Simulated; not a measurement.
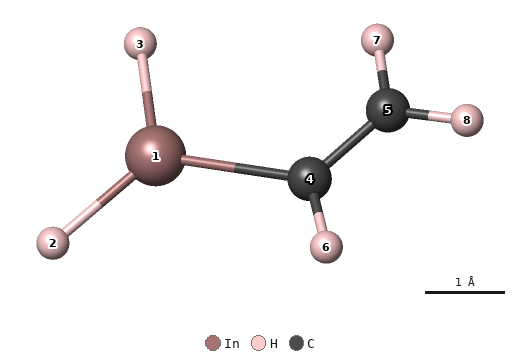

The input geometry (ball-and-stick view, seen at a tilt; atoms are numbered from 1 in the order of the input). Sticks mark near contacts.

# Run report: C$_{2}$H$_{5}$In, single-point calculation

C$_{2}$H$_{5}$In (InH2(vinyl)), multiplicity 9, computed with UKS wB97M-V/STO-3G.

Some settings of this run were made unusual or wrong on purpose. The geometry comes from this level: PBE-D4/def2-TZVP.

Input
```yaml
crystal:
  periodic: [false, false, false]
  atoms:
    - {symbol: In, position_ang: [0.900159, 1.271381, -0.391970]}
    - {symbol: H, position_ang: [2.176914, 1.659696, -1.503088]}
    - {symbol: H, position_ang: [0.232641, 2.447643, 0.703534]}
    - {symbol: C, position_ang: [0.034368, -0.696472, -0.297441]}
    - {symbol: C, position_ang: [-0.955411, -0.978676, 0.563529]}
    - {symbol: H, position_ang: [0.388096, -1.499412, -0.954389]}
    - {symbol: H, position_ang: [-1.364116, -0.230378, 1.251083]}
    - {symbol: H, position_ang: [-1.412651, -1.973792, 0.628742]}
basis:
  gaussian: {orbitals: STO-3G}
magnetization: {spin_polarized: true, initial_magnetization: 8}
hamiltonian: {xc: {name: wB97M-V}}
```

Machine: 4 threads of Arm Neoverse V2, 23 GiB of memory available, shared host.

Launch command:
```bash
dft run in.yaml --threads 4 --pin off --events-out ev --progress --plain --max-ram 3916MiB
```

What the program printed
```
Functional definition: wB97M-V
  name "wB97M-V"
  cite "Mardirossian & Head-Gordon, J. Chem. Phys. 144, 214110 (2016) doi:10.1063/1.4952647"
  cite "Becke, J. Chem. Phys. 107, 8554 (1997) doi:10.1063/1.475007"
  cite "Vydrov & Van Voorhis, J. Chem. Phys. 133, 244103 (2010) doi:10.1063/1.3521275"
  # Of w^i u^j: cxij and so on, Table III.
  parameter omega = 0.3/bohr
  parameter cx = 0.15
  parameter cx01 = 1.007
  parameter cx10 = 0.259
  parameter css00 = 0.443
  parameter css04 = -1.437
  parameter css10 = -4.535
  parameter css20 = -3.390
  parameter css43 = 4.278
  parameter cos00 = 1.000
  parameter cos10 = 1.358
  parameter cos20 = 2.924
  parameter cos21 = -8.812
  parameter cos60 = -1.390
  parameter cos61 = 9.142
  parameter b = 6.0
  parameter c = 0.01
  gx(w, u) = 1 - cx + cx01*u + cx10*w
  gss(w, u) = css00 + css04*u^4 + css10*w + css20*w^2 + css43*w^4*u^3
  gos(w, u) = cos00 + cos10*w + (cos20 + cos21*u)*w^2 + (cos60 + cos61*u)*w^6
  exchange = spin_sum(e_x_unif_sr(omega)*gx(b97_w, b97_u_x)) + cx*exact_x_sr(omega) + exact_x_lr(omega)
  correlation = spin_sum(e_c_pw_mod_same_spin*gss(b97_w, b97_u_same))
      + integral(e_c_pw_mod_opposite_spin*gos(b97_w_opposite, b97_u_opposite)) + vv10(b, c)
571 factors; integrals over basis functions are off by at most 4.0e-5 eV
144 factors; integrals over basis functions are off by at most 1.6e-6 eV
mean field evaluation 1: about -156789.1960 eV, gradient 8.0e0 eV
mean field evaluation 2: about -156790.5620 eV, gradient 5.2e0 eV
mean field evaluation 4: about -156792.0286 eV, gradient 3.5e0 eV
mean field evaluation 8: about -156793.5307 eV, gradient 5.1e-1 eV
mean field evaluation 16: about -156793.5513 eV, gradient 3.6e-2 eV
mean field evaluation 32: about -156793.5515 eV, gradient 4.5e-5 eV
mean field -156793.55152565 eV, -5762.0567400814 hartree, gradient 3.1e-5 eV, S^2 20.008154; 4 other end points of the search recorded, 0 dependent functions left out
reference -156793.55155357 eV, -5762.0567411074 hartree; 37, 29 occupied and 5, 13 virtual orbitals, 571 factors
Total energy: -156793.55155357 eV, -5762.0567411074 hartree
```

What the run reported

```json
{"quantity": "outcome", "value": "converged"}
{"quantity": "total energy", "value": "−156793.5516 eV"}
{"quantity": "⟨S²⟩", "value": "20.008"}
{"quantity": "SCF solution under orbital rotations", "value": "stable"}
{"quantity": "wall time", "value": "4.2 s (CPU time 16 s)"}
{"quantity": "peak memory", "value": "0.31 GiB"}
```

What went wrong

This input holds a deliberate fault: spin. The run converged all the same; its numbers are those of the faulty input and shouldn't be used.
